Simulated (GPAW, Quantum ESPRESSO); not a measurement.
Consider CdCu2GeSe4 (I-42m).

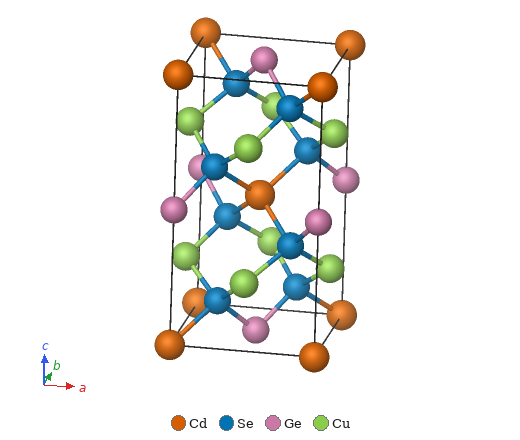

The structure (cadmium orange, selenium blue, germanium pink, copper green). Bonds to atoms that aren't drawn are left out. Some periodic images of atoms are drawn too.

```xyz
8
Lattice="-2.8741 2.8741 5.5267 2.8741 -2.8741 5.5267 2.8741 2.8741 -5.5267" Properties=species:S:1:pos:R:3 pbc="T T T"
Cd    0.0000    0.0000    0.0000
Se    1.3192   -1.3192    4.0488
Se    1.3192    1.3192    7.0045
Se   -1.3192    1.3192    4.0488
Se    1.5549    1.5549    1.4778
Ge    0.0000    0.0000    5.5267
Cu    0.0000    2.8741    2.7633
Cu    2.8741    0.0000    2.7633
```

Absorber: atom 7, with 4 Se at 2.41 Å (tetrahedral, site symmetry -4). Method: Quantum ESPRESSO XSpectra, LDA, excited-electron core hole (neutral cell), 8-atom cell with 5.7 Å between holes, 5×5×5 k points, dipole transitions, Lorentzian half width 0.78 eV.

**Question.** What does the Cu K edge look like?

Main maxima up to 30 eV above the zero (height): 5.6 eV (1.22), 11.9 eV (1.41), 16.3 eV (1.06), 26.8 eV (1.19) and 29.4 eV (1.23). A K edge sees empty p states on the absorber. The total-energy difference is 8995.90 eV. One term is added: -29.79 eV, since the hole is spin-paired here and a spin-polarised one costs that much less in the free atom (computed apart). The photon energy is then 8966.11 eV. The tabulated edge of the element is 8979 eV. The functional leaves an error in such absolute values: in the free atom LDA prices this hole 18.3 eV below PBE (computed apart), and PBE is itself good to a few eV.

The Cu K spectrum (energy from the energy zero of the input (xe0, at the border of filled and empty states); intensity scaled to a mean of 1 over the first 20 eV; the points at xe0, where the cut of filled states can leave a spike, are interpolated; polarised curves are means over the symmetry-equivalent atoms):

| E (eV) | isotropic | ε ⊥ c | ε ∥ c |
| --- | --- | --- | --- |
| -2.0 | 0.08 | 0.07 | 0.08 |
| -0.5 | 0.15 | 0.15 | 0.14 |
| 1.0 | 0.37 | 0.38 | 0.35 |
| 2.5 | 0.62 | 0.54 | 0.78 |
| 4.0 | 0.97 | 0.89 | 1.14 |
| 5.5 | 1.21 | 1.26 | 1.12 |
| 7.0 | 1.08 | 1.14 | 0.95 |
| 8.5 | 1.05 | 1.05 | 1.05 |
| 10.0 | 1.02 | 1.04 | 0.98 |
| 11.5 | 1.39 | 1.39 | 1.39 |
| 13.0 | 1.29 | 1.28 | 1.29 |
| 14.5 | 1.06 | 1.07 | 1.04 |
| 16.0 | 1.05 | 1.05 | 1.05 |
| 17.5 | 1.04 | 1.06 | 1.01 |
| 19.0 | 1.03 | 1.01 | 1.07 |
| 20.5 | 0.98 | 0.98 | 0.97 |
| 22.0 | 1.04 | 1.05 | 1.02 |
| 23.5 | 1.07 | 1.08 | 1.05 |
| 25.0 | 1.07 | 1.07 | 1.09 |
| 26.5 | 1.18 | 1.18 | 1.19 |
| 28.0 | 1.13 | 1.12 | 1.15 |
| 29.5 | 1.22 | 1.24 | 1.19 |
| 31.0 | 1.10 | 1.09 | 1.14 |

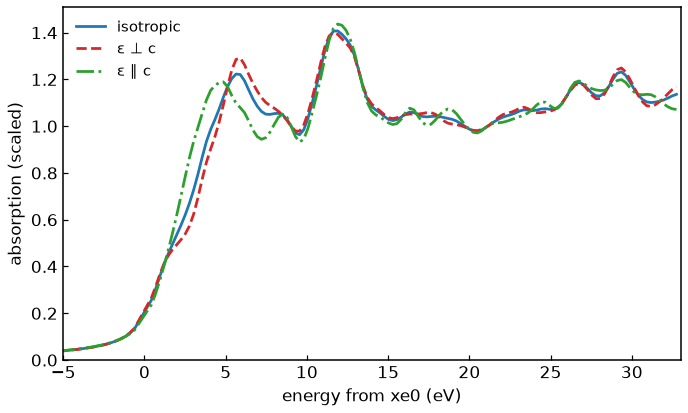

The Cu K edge.

XSpectra leaves a spike where filled states are cut (about half a line width round xe0); it is interpolated away in tables and plots. The unit cell's mesh shows no gap over 0.35 eV. That is right for a metallic compound; for a small-gap or correlated insulator it would be the fault of the functional or of the assumed magnetic order, and the hole would be screened too well. The holes are only 5.7 Å apart, so the shape is probably not converged with cell size; no larger cell was run here. Lifetime broadening is put in by hand, and intensities beyond about 20 eV depend on it and on the partial waves. The structure is a published determination, not relaxed.

What the underlying runs cost (LDA, CdCu2GeSe4, 8 atoms, cutoff 61 Ry), all on 4 MPI ranks of Arm Neoverse V2, shared host:

| program | run | k-mesh | core hole | wall time |
| --- | --- | --- | --- | --- |
| Quantum ESPRESSO's pw.x | SCF | 7×7×7 | – | 2.7 min |
| Quantum ESPRESSO's pw.x | SCF | 5×5×5 | XCH | 76 s |
| Quantum ESPRESSO's xspectra.x | absorption spectrum | 5×5×5 | XCH | 2.7 min |

Each time is that of one step. Some steps read the files of earlier runs, which need not all be listed here.

[Banner, clock and machine lines of the logs are left out without a mark of their own.]

[Logs are printed without paths, hosts, clocks, repeated set-up lines and the standing remarks that a program may print on its own settings, such as how far it seeks lower states.]

[Hosts, paths, dates, database ids (printed as entryN), source tags and the programs' standing remarks are cut or masked in the printed files.]

[Lists of maxima count a maximum above −3 eV only where it reaches 4 % of the highest in the window and stands out from its surroundings by 2 % of it (1.5 % where it reaches 55 %); shoulders and weaker maxima are passed over, and of the rest the first, up to two pre-edge ones and the few strongest are named.]

[This study's Quantum ESPRESSO runs used version 7.5.]
